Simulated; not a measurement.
# MnS (F-43m): seeking the equilibrium cell

Where does the pressure of MnS (F-43m) vanish?

Computed with an electronic-structure code (DFT PBE+U (U_eff = 3.9 eV on Mn 3d), scalar-relativistic, plane waves, PAW, unless a step's input says otherwise).

### 1 Starting point

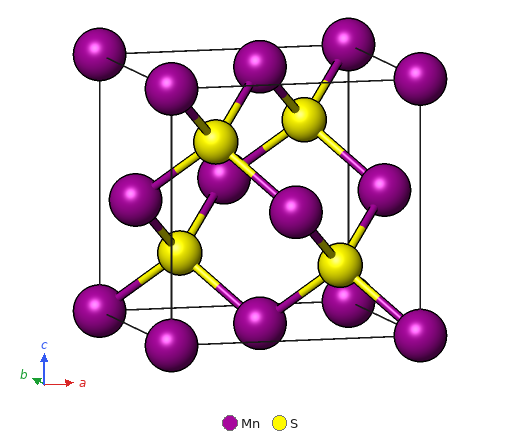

The starting structure, seen slightly off an axis (manganese purple, sulfur yellow). Atoms on the faces are drawn again on the opposite ones. The cell drawn here is the conventional one.

Coordinates:

```cif
data_structure
_symmetry_space_group_name_H-M 'P 1'
_symmetry_Int_Tables_number 1
_cell_length_a 3.9598
_cell_length_b 3.9598
_cell_length_c 3.9598
_cell_angle_alpha 60.000
_cell_angle_beta 60.000
_cell_angle_gamma 60.000
_cell_volume 43.90
loop_
_atom_site_label
_atom_site_type_symbol
_atom_site_fract_x
_atom_site_fract_y
_atom_site_fract_z
_atom_site_occupancy
Mn1 Mn 0.00000 0.00000 0.00000 1
S1 S 0.25000 0.25000 0.25000 1
```

The moments start at Mn 5.00 μB.

### 2 First run, at the start cell

File input.yaml:

```yaml
crystal:
  lattice:
    - [0.0, 2.8, 2.8]
    - [2.8, 0.0, 2.8]
    - [2.8, 2.8, 0.0]
  atoms:
    - { symbol: Mn, position: [0.0, 0.0, 0.0], spin: 5.0 }
    - { symbol: S, position: [0.25, 0.25, 0.25] }
basis:
  ecutwfc: 420
  ecutrho_ratio: 4
kpoints:
  mp_grid: { grid: [4, 4, 4] }
hamiltonian:
  xc: pbe
  hubbard: { sites: [{ species: Mn, l: d, u_eff: 3.9 }] }
scf:
  occupations: { method: gaussian, width: 0.05 }
output:
  forces: true
  stress: true
  eigenvalues: true
  populations: true
  hubbard: { sites: [{ species: Mn, l: d }] }
magnetization:
  spin_polarized: true
```

The run is started by

```
$ dft run input.yaml --threads 4 --pin off --max-ram 10240MiB --backend cpu --events-out ev --progress --plain --runs-dir out
```

Standard output:

```text
Warning: RAYON_NUM_THREADS=4 ignored (pool sized by the plan → 4); use --threads N
Mn: projections on atomic orbitals take those of the free atom [Ne] 3s2 3p6 3d5 4s2, of charge +0.00 (hamiltonian.pseudopotentials.projection_atoms); the dataset's partial waves leave at most 9.0e-7 of an orbital's norm unspanned inside its sphere
S: projections on atomic orbitals take those of the free atom [Ne] 3s2 3p4, of charge +0.00 (hamiltonian.pseudopotentials.projection_atoms); the dataset's partial waves leave at most 1.6e-7 of an orbital's norm unspanned inside its sphere
Engine: dft, aarch64-unknown-linux-gnu
Pseudopotentials: kind: paw
Pseudopotential: Mn, paw, valence charge 15, recommended cutoff 420 eV (normal), Mn.paw
Pseudopotential: S, paw, valence charge 6, recommended cutoff 420 eV (normal), S.paw
Functional definition: PBE
  parameter kappa = 0.804
  parameter beta = 0.06672455060314922
  exchange = pbe_x(kappa = kappa, mu = beta*pi^2/3)
  correlation = pbe_c(beta = beta)
Crystal: 2 atoms, lattice volume = 43.904 Å³
Basis set: ecut = 420 eV, 869 PW (Γ), exchange–correlation on 54×54×54 points (8 copies of the dense FFT grid, shifted against one another)
Bands: 17, of which v1, the nominal top of the filled ones, is band 11 counted from 1 (10 counted from 0)
Symmetry: 24 space group operations
Space group: F-43m (ITA 216), of the structure as read, at distance tolerance 3.5e-5 Å
Magnetic group: BNS 216.74 (UNI 1576), of the structure as read, at distance tolerance 3.5e-5 Å
k-points: 8 of 64 (time reversal used)
Non-local potential: Mn, projectors of the file, l = 0: 3, l = 1: 2, l = 2: 3, l = 3: 1
Non-local potential: S, projectors of the file, l = 0: 2, l = 1: 2, l = 2: 2
PAW form: soft (Blöchl's): semilocal exchange-correlation on the pseudo side does not see the compensation charge
PAW one-centre angular grid: Mn, 590 points (default); XC on 64 Gauss nodes
PAW one-centre angular grid: S, 110 points (default); XC on 64 Gauss nodes
Initial density: superposition of atomic densities (chi_scale 0.1, normalization cell, long waves kept (reshape's long-wave potential 0.00 eV rms))
Starting moments: Σ|m| = 5 μB on 1 of 2 sites
Initial wavefunctions: pseudopotential atomic-orbital guess
Functional: x = pbe(κ = 0.804, μ = 0.2195149727645171), c = pbe(β = 0.06672455060314922)
SCF iter   1: F=—  HF=-4801.190898 eV  |F-HF|=—  |Δ(HF+E_count)|=         —  Δρ=4.41e-2 (↑3.09e-2 ↓4.41e-2)  dr2=1.97e0  dr2_m=6.01e-2  M=5.000 μB ∫|m|=5.000 μB  β_m=1.00  ethr=3.10e-3  ⟨swp⟩=4.8  Hψ=1299  notcnv=0
preconditioner: auto → none  [insulator: Δε(μ)=1.269 eV  Ē_g=10.765 eV  σ=0.050 eV  W_gap=1.00  n_scr=14 (ndim 8)  ℏωp=20.2 eV  f_vac=0.000  D(μ)=0.00/eV (n_scr^D=0)  ε∞_Penn≈4.5]
SCF iter   2: F=—  HF=-4801.123112 eV  |F-HF|=—  |Δ(HF+E_count)|=   6.78e-2  Δρ=1.09e-2 (↑9.86e-3 ↓1.09e-2)  dr2=1.90e-1  dr2_m=5.60e-3  M=5.000 μB ∫|m|=5.000 μB  β_m=1.00  ethr=3.10e-3  ⟨swp⟩=2.9  Hψ=663  notcnv=0  defer=25
SCF iter   3: F=—  HF=-4801.137115 eV  |F-HF|=—  |Δ(HF+E_count)|=   1.40e-2  Δρ=6.03e-3 (↑6.03e-3 ↓5.42e-3)  dr2=4.30e-2  dr2_m=1.38e-3  M=5.000 μB ∫|m|=5.000 μB  β_m=1.00  ethr=9.03e-4  ⟨swp⟩=2.4  Hψ=418  notcnv=0  defer=25
SCF iter   4: F=—  HF=-4801.149066 eV  |F-HF|=—  |Δ(HF+E_count)|=   1.20e-2  Δρ=2.66e-3 (↑2.66e-3 ↓2.04e-3)  dr2=5.11e-3  dr2_m=2.55e-4  M=5.000 μB ∫|m|=5.000 μB  β_m=0.30  ethr=2.05e-4  ⟨swp⟩=2.4  Hψ=410  notcnv=0  defer=25
Mixer restart at iter 4: flushing history
spin-set hold released at iteration 4 (site moments contracting): the magnetisation degrees of freedom join the quasi-Newton model from the next iteration; the mixer history was flushed
SCF iter   5: F=—  HF=-4801.151356 eV  |F-HF|=—  |Δ(HF+E_count)|=   2.29e-3  Δρ=1.87e-3 (↑1.87e-3 ↓1.43e-3)  dr2=2.23e-3  dr2_m=2.42e-4  M=5.000 μB ∫|m|=5.000 μB  β_m=0.65  ethr=2.43e-5  ⟨swp⟩=2.0  Hψ=356  notcnv=0  defer=25
SCF iter   6: F=—  HF=-4801.155035 eV  |F-HF|=—  |Δ(HF+E_count)|=   3.68e-3  Δρ=6.04e-4 (↑6.04e-4 ↓4.25e-4)  dr2=1.10e-4  dr2_m=9.03e-5  M=5.000 μB ∫|m|=5.000 μB  β_m=0.64  ethr=1.06e-5  ⟨swp⟩=2.0  Hψ=468  notcnv=0  defer=25
SCF iter   7: F=—  HF=-4801.155019 eV  |F-HF|=—  |Δ(HF+E_count)|=   1.59e-5  Δρ=2.40e-4 (↑2.40e-4 ↓1.72e-4)  dr2=7.42e-6  dr2_m=1.60e-5  M=5.000 μB ∫|m|=5.000 μB  β_m=0.76  ethr=5.22e-7  ⟨swp⟩=2.2  Hψ=371  notcnv=0  defer=25
SCF iter   8: F=—  HF=-4801.155026 eV  |F-HF|=—  |Δ(HF+E_count)|=   6.74e-6  Δρ=1.10e-4 (↑9.18e-5 ↓1.10e-4)  dr2=1.64e-5  dr2_m=7.89e-8  M=5.000 μB ∫|m|=5.000 μB  β_m=0.58  ethr=3.53e-8  ⟨swp⟩=2.0  Hψ=433  notcnv=0  defer=25
SCF iter   9: F=—  HF=-4801.155020 eV  |F-HF|=—  |Δ(HF+E_count)|=   5.15e-6  Δρ=4.83e-5 (↑4.83e-5 ↓1.58e-5)  dr2=3.17e-7  dr2_m=4.06e-7  M=5.000 μB ∫|m|=5.000 μB  β_m=0.55  ethr=3.53e-8  ⟨swp⟩=2.1  Hψ=413  notcnv=0  defer=25
SCF iter  10: F=-4801.155020 eV  HF=-4801.155020 eV  |F-HF|=1.49e-9  |Δ(HF+E_count)|=   2.65e-8  Δρ=6.79e-6 (↑6.79e-6 ↓3.28e-6)  dr2=4.71e-9  dr2_m=9.79e-9  M=5.000 μB ∫|m|=5.000 μB  ethr=4.76e-10  ⟨swp⟩=7.4  Hψ=1315  notcnv=0
SCF 1 converged in 10 iterations: F = -4801.155020 eV  dr2 = 4.71e-9
SCF converged after 10 iterations
Magnetization: 5.0000 μB (13.0000 up, 8.0000 down)
Absolute magnetization: 5.0000 μB (∫|ρ↑−ρ↓|, with the PAW one-centre terms)
Spin contamination: 0.0125 ħ² per cell (⟨S²⟩ above its minimum at these occupations)
Per-site moments (μB) at R_I (Å): [(4.346218065343103, 1.0002593413710266), (0.059321233255973146, 1.0002593413710266)]
Free energy (F): -4801.155020 eV
Harris-Foulkes:  -4801.155020 eV  (|F-HF|=1.49e-9)
Internal energy: -4801.155020 eV  (E = F + TS)
E sigma→0 (E₀):  -4801.155020 eV
Fermi energy:    7.845912 eV
--- Per-component energies (eV) ---
  E_band       = -368.348474
  E_kinetic    = 404.917199
  E_local      = -2793.572346  (includes V_loc(G=0)·N_el)
  E_nonlocal   = 280.458016
  E_hartree    = 1145.046802
  E_xc         = -208.201982
  E_vxc        = -229.378245  (∫ρ·V_xc dr)
  E_hubbard    = 0.546902  (on-site DFT+U / exact-exchange correction)
  E_vhub       = -9.126382  (the Hubbard potential's part of the band-sum identity)
  E_paw        = -1906.252441  (= ΣΔE_a)
  E_vpaw       = -311.744457  (= ΣTr[D̂ρ^β])
  E_aug_tail   = -0.000008  (compensation charges beyond the density's cutoff)
  E_ewald      = -1724.097164
  E_smearing   = -0.000000  (= −TS)
  E_closure    = -0.000000  (closes the sum)
  Σ components = -4801.155020   (vs F -4801.155020, Δ=0.00e0)
--- Forces (eV/Å), atoms counted from 1 ---
  atom   1  Mn     0.00000000    -0.00000000     0.00000000
  atom   2  S     -0.00000000     0.00000000     0.00000000
  max |Σ_I F_I| component: 1.85e-17 eV/Å
--- Stress (GPa, compression-positive) ---
        5.283118       0.000000      -0.000000
        0.000000       5.283118       0.000000
       -0.000000       0.000000       5.283118
  P = ⅓ Tr σ = 5.2831 GPa (52.831 kbar)
--- Band table (eV; the first three rows and the last of 16) ---
  k-point 0 ↑: bands = ["-74.8862", "-43.6253", "-43.6253", "-43.6253", "-6.2340", "1.0629", "1.0629", "1.0629", "2.0636", "2.0636", "7.2082", "7.2082", "7.2082", "8.4815", "13.2865", "13.2865", "13.2865"]
  k-point 1 ↑: bands = ["-74.8862", "-43.6269", "-43.6256", "-43.6256", "-5.9410", "1.0907", "1.1922", "1.1922", "2.0675", "2.0675", "4.7770", "6.6910", "6.6910", "10.1066", "13.2631", "13.8305", "13.8305"]
  k-point 2 ↑: bands = ["-74.8862", "-43.6285", "-43.6259", "-43.6259", "-5.6244", "1.2710", "1.2710", "1.7471", "2.1641", "2.1641", "2.5580", "6.1961", "6.1961", "10.4166", "13.7107", "13.7107", "14.3921"]
  k-point 7 ↓: bands = ["-69.9650", "-38.8004", "-38.7994", "-38.7985", "-5.0677", "3.2206", "3.4223", "4.1226", "8.8152", "9.5937", "10.3120", "10.4046", "10.9325", "13.6394", "14.7309", "15.2172", "15.5066"]
Occupation matrices written to <dir>
--- Löwdin populations: 2 sites ---
  site symbol       q [e]    m [muB]
     0     Mn     13.8348     4.7491
     1      S      7.0165     0.1730
  spilling = 0.007080 (of n_electrons = 21.000000)
--- Occupation matrices: 1 shell (run DFT+U table (all-electron-ortho-atomic); ε = 1.55e-3) ---
  Mn0 d_3D: site group Td (-43m)
  Mn0 d_3D up     Tr n = 4.9715  λ = 0.993 0.993 0.993 0.996 0.996  [3× xz 0.33 (T2 1.00) T2(1.00) | 2× z2 0.50 (E 1.00) E(1.00)]
  Mn0 d_3D dn     Tr n = 0.2696  λ = 0.024 0.024 0.074 0.074 0.074  [2× z2 0.50 (E 1.00) E(1.00) | 3× xz 0.33 (T2 1.00) T2(1.00)]
  Tr n, λ and their labels are of the run-group-symmetrised matrices; stabiliser: 24 of 48 elements of G0×{1,Θ} (closed), max defect 2.3e-15 at τ = 3.3e-4
```

Wall time 0.99 s (4 threads of Arm Neoverse V2, shared host); peak memory 0.31 GiB.

Result: volume 21.952 Å³/atom, pressure 5.28 GPa, mesh gap 1.27 eV, moments in the atoms' spheres Mn 4.35; S 0.06 μB.

### 3 The same volume, run 2

Edit input.yaml of step 2 so:

```diff
@@ -12,3 +12,3 @@
 kpoints:
-  mp_grid: { grid: [4, 4, 4] }
+  mp_grid: { grid: [8, 8, 8] }
 hamiltonian:
@@ -18,2 +18,3 @@
   occupations: { method: gaussian, width: 0.05 }
+  lower_state_search: "off"
 output:
@@ -26 +27,7 @@
   spin_polarized: true
+checkpoint:
+  read: start.run
+  write: ck
+  compress: false
+  write_wavefunctions: false
+  write_every: 100000
```

start.run holds the state that an earlier run reached from these same starting moments.

The run is started by

```
$ dft run input.yaml --threads 4 --pin off --max-ram 10240MiB --backend cpu --events-out ev --progress --plain --runs-dir out
```

Standard output:

```text
Warning: RAYON_NUM_THREADS=4 ignored (pool sized by the plan → 4); use --threads N
Mn: projections on atomic orbitals take those of the free atom [Ne] 3s2 3p6 3d5 4s2, of charge +0.00 (hamiltonian.pseudopotentials.projection_atoms); the dataset's partial waves leave at most 9.0e-7 of an orbital's norm unspanned inside its sphere
S: projections on atomic orbitals take those of the free atom [Ne] 3s2 3p4, of charge +0.00 (hamiltonian.pseudopotentials.projection_atoms); the dataset's partial waves leave at most 1.6e-7 of an orbital's norm unspanned inside its sphere
[... 9 set-up lines as earlier in the session ...]
Crystal: 2 atoms, lattice volume = 43.904 Å³
Basis set: ecut = 420 eV, 869 PW (Γ), exchange–correlation on 54×54×54 points (8 copies of the dense FFT grid, shifted against one another)
Bands: 17, of which v1, the nominal top of the filled ones, is band 11 counted from 1 (10 counted from 0)
[... 2 set-up lines as earlier in the session ...]
Magnetic group: BNS 216.74 (UNI 1576), of the structure as read, at distance tolerance 3.5e-5 Å
k-points: 29 of 512 (time reversal used)
[... 5 set-up lines as earlier in the session ...]
Initial density: read from a saved state, or passed on in memory by an earlier SCF of this step, an earlier step, the calling program or the single point that the run made first
Stability of the state it starts from, as read at its close in the collinear treatment: not read negative (Ritz values of 1 − χ₀K, real part plus size of imaginary part, from 0.86 to 0.96, by its mixing steps under the symmetry group of the SCF that read it); its run was given moments
Starting moments: Σ|m| = 5 μB on 1 of 2 sites; this step starts from the density that it was given
[... 2 set-up lines as earlier in the session ...]
iter 1 solved again at ethr=6.04e-7 eV; its pass at ethr=3.10e-3 eV (dr2=1.27e-4 eV) is discarded
SCF iter   1: F=—  HF=-4801.173996 eV  |F-HF|=—  |Δ(HF+E_count)|=         —  Δρ=4.17e-4 (↑4.17e-4 ↓6.32e-5)  dr2=1.63e-4  dr2_m=1.41e-5  M=5.000 μB ∫|m|=5.000 μB  β_m=0.30  ethr=6.04e-7  ⟨swp⟩=3.0  Hψ=7297  notcnv=0
preconditioner: auto → none  [insulator: Δε(μ)=1.273 eV  Ē_g=10.655 eV  σ=0.050 eV  W_gap=1.00  n_scr=14 (ndim 8)  ℏωp=20.2 eV  f_vac=0.045  D(μ)=0.00/eV (n_scr^D=0)  ε∞_Penn≈4.6]
SCF iter   2: F=—  HF=-4801.173975 eV  |F-HF|=—  |Δ(HF+E_count)|=   2.13e-5  Δρ=2.37e-4 (↑2.37e-4 ↓9.14e-5)  dr2=3.10e-5  dr2_m=8.08e-6  M=5.000 μB ∫|m|=5.000 μB  β_m=0.42  ethr=6.04e-7  ⟨swp⟩=2.0  Hψ=1141  notcnv=0
SCF iter   3: F=—  HF=-4801.173987 eV  |F-HF|=—  |Δ(HF+E_count)|=   1.22e-5  Δρ=9.73e-5 (↑9.73e-5 ↓7.11e-5)  dr2=1.84e-6  dr2_m=2.41e-6  M=5.000 μB ∫|m|=5.000 μB  β_m=0.54  ethr=1.48e-7  ⟨swp⟩=2.2  Hψ=1313  notcnv=0
SCF iter   4: F=—  HF=-4801.173992 eV  |F-HF|=—  |Δ(HF+E_count)|=   5.36e-6  Δρ=4.31e-5 (↑3.99e-5 ↓4.31e-5)  dr2=1.12e-6  dr2_m=3.98e-7  M=5.000 μB ∫|m|=5.000 μB  β_m=0.51  ethr=8.74e-9  ⟨swp⟩=2.2  Hψ=1566  notcnv=0
SCF iter   5: F=-4801.173993 eV  HF=-4801.173993 eV  |F-HF|=2.40e-8  |Δ(HF+E_count)|=   5.73e-7  Δρ=8.00e-6 (↑7.28e-6 ↓8.00e-6)  dr2=1.10e-8  dr2_m=2.06e-8  M=5.000 μB ∫|m|=5.000 μB  ethr=4.76e-10  ⟨swp⟩=2.6  Hψ=3685  notcnv=0
SCF 1 converged in 5 iterations: F = -4801.173993 eV  dr2 = 1.10e-8
SCF converged after 5 iterations
Magnetization: 5.0000 μB (13.0000 up, 8.0000 down)
Absolute magnetization: 5.0000 μB (∫|ρ↑−ρ↓|, with the PAW one-centre terms)
Spin contamination: 0.0134 ħ² per cell (⟨S²⟩ above its minimum at these occupations)
Per-site moments (μB) at R_I (Å): [(4.347803408532171, 1.0002593413710266), (0.05329679535587288, 1.0002593413710266)]
Free energy (F): -4801.173993 eV
Harris-Foulkes:  -4801.173993 eV  (|F-HF|=2.40e-8)
Internal energy: -4801.173993 eV  (E = F + TS)
E sigma→0 (E₀):  -4801.173993 eV
Fermi energy:    7.835684 eV
--- Per-component energies (eV) ---
  E_band       = -368.568694
  E_kinetic    = 404.765320
  E_local      = -2793.263813  (includes V_loc(G=0)·N_el)
  E_nonlocal   = 280.448191
  E_hartree    = 1144.818338
  E_xc         = -208.179442
  E_vxc        = -229.349951  (∫ρ·V_xc dr)
  E_hubbard    = 0.545711  (on-site DFT+U / exact-exchange correction)
  E_vhub       = -9.124651  (the Hubbard potential's part of the band-sum identity)
  E_paw        = -1906.211124  (= ΣΔE_a)
  E_vpaw       = -311.677191  (= ΣTr[D̂ρ^β])
  E_aug_tail   = -0.000008  (compensation charges beyond the density's cutoff)
  E_ewald      = -1724.097164
  E_smearing   = -0.000000  (= −TS)
  E_closure    = -0.000000  (closes the sum)
  Σ components = -4801.173993   (vs F -4801.173993, Δ=0.00e0)
--- Forces (eV/Å), atoms counted from 1 ---
  atom   1  Mn     0.00000000    -0.00000000    -0.00000000
  atom   2  S     -0.00000000     0.00000000     0.00000000
  max |Σ_I F_I| component: 2.31e-17 eV/Å
--- Stress (GPa, compression-positive) ---
        5.182799       0.000000      -0.000000
        0.000000       5.182799       0.000000
       -0.000000       0.000000       5.182799
  P = ⅓ Tr σ = 5.1828 GPa (51.828 kbar)
--- Band table (eV; the first three rows and the last of 58) ---
  k-point 0 ↑: bands = ["-74.8959", "-43.6347", "-43.6347", "-43.6347", "-6.2443", "1.0555", "1.0555", "1.0555", "2.0551", "2.0551", "7.1987", "7.1987", "7.1987", "8.4705", "13.2798", "13.2798", "13.2798"]
  k-point 1 ↑: bands = ["-74.8959", "-43.6352", "-43.6348", "-43.6348", "-6.1608", "1.0416", "1.0968", "1.0968", "2.0493", "2.0493", "6.2412", "7.0418", "7.0418", "9.2553", "13.1409", "13.5067", "13.5067"]
  k-point 2 ↑: bands = ["-74.8959", "-43.6363", "-43.6350", "-43.6350", "-5.9515", "1.0832", "1.1846", "1.1846", "2.0590", "2.0590", "4.7685", "6.6819", "6.6819", "10.0966", "13.2531", "13.8238", "13.8238"]
  k-point 28 ↓: bands = ["-69.9738", "-38.8088", "-38.8077", "-38.8068", "-5.0861", "3.2096", "3.4111", "4.1104", "8.8129", "9.5886", "10.3063", "10.4000", "10.9265", "13.6330", "14.7224", "15.2131", "15.5002"]
Occupation matrices written to <dir>
--- Löwdin populations: 2 sites ---
  site symbol       q [e]    m [muB]
     0     Mn     13.8359     4.7530
     1      S      7.0130     0.1667
  spilling = 0.007195 (of n_electrons = 21.000000)
--- Occupation matrices: 1 shell (run DFT+U table (all-electron-ortho-atomic); ε = 1.73e-3) ---
  Mn0 d_3D: site group Td (-43m)
  Mn0 d_3D up     Tr n = 4.9709  λ = 0.993 0.993 0.993 0.996 0.996  [3× xz 0.33 (T2 1.00) T2(1.00) | 2× z2 0.50 (E 1.00) E(1.00)]
  Mn0 d_3D dn     Tr n = 0.2682  λ = 0.024 0.024 0.073 0.073 0.073  [2× z2 0.50 (E 1.00) E(1.00) | 3× xz 0.33 (T2 1.00) T2(1.00)]
  Tr n, λ and their labels are of the run-group-symmetrised matrices; stabiliser: 24 of 48 elements of G0×{1,Θ} (closed), max defect 2.5e-15 at τ = 3.7e-4
```

Run time: 1.6 s. Hardware: 4 threads of Arm Neoverse V2, shared host; peak memory 0.35 GiB.

This gives: volume 21.952 Å³/atom, pressure 5.18 GPa, gap on the mesh 1.27 eV, moments in the atoms' spheres Mn 4.35; S 0.05 μB.

(Part 1 of 2 ends here.)
